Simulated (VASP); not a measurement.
# Electronic density of states of BaSn₅

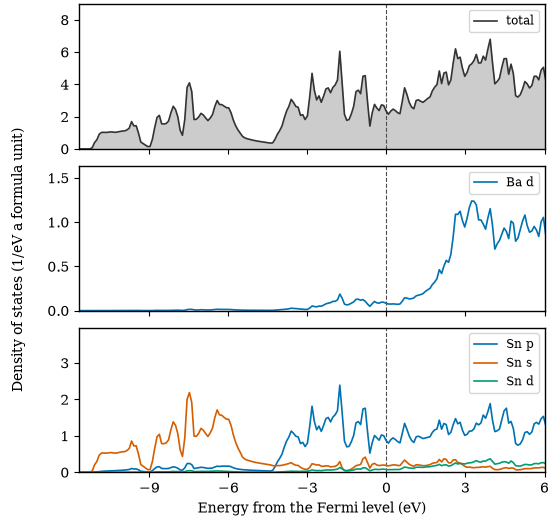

BaSn₅ (space group P6/mmm, No. 191), a = 5.427 Å and c = 7.204 Å. An r²SCAN calculation by VASP (9 × 9 × 6 k-points). Zero is the Fermi level.

At the Fermi level there are 2.3 states per eV and formula unit. From about −11.2 eV up to zero the filled states follow one another without a break and hold 22 electrons a formula unit. The uppermost eV alone is mainly Sn p (about 40 %). The run's other 58 electrons a formula unit lie deeper. The curves by orbital and the shares of the total count only what lies inside spheres round the atoms; the rest lies between them. The run leaves out spin–orbit coupling, which for Sn splits and shifts bands noticeably.

Cost of the run (VASP, SCF and DOS, r2SCAN, BaSn5, 6 atoms, k-mesh 9×9×6, cutoff 400 eV): 1.9 min of wall time on 4 MPI ranks of Intel Xeon 6975P-C (Granite Rapids), shared host.
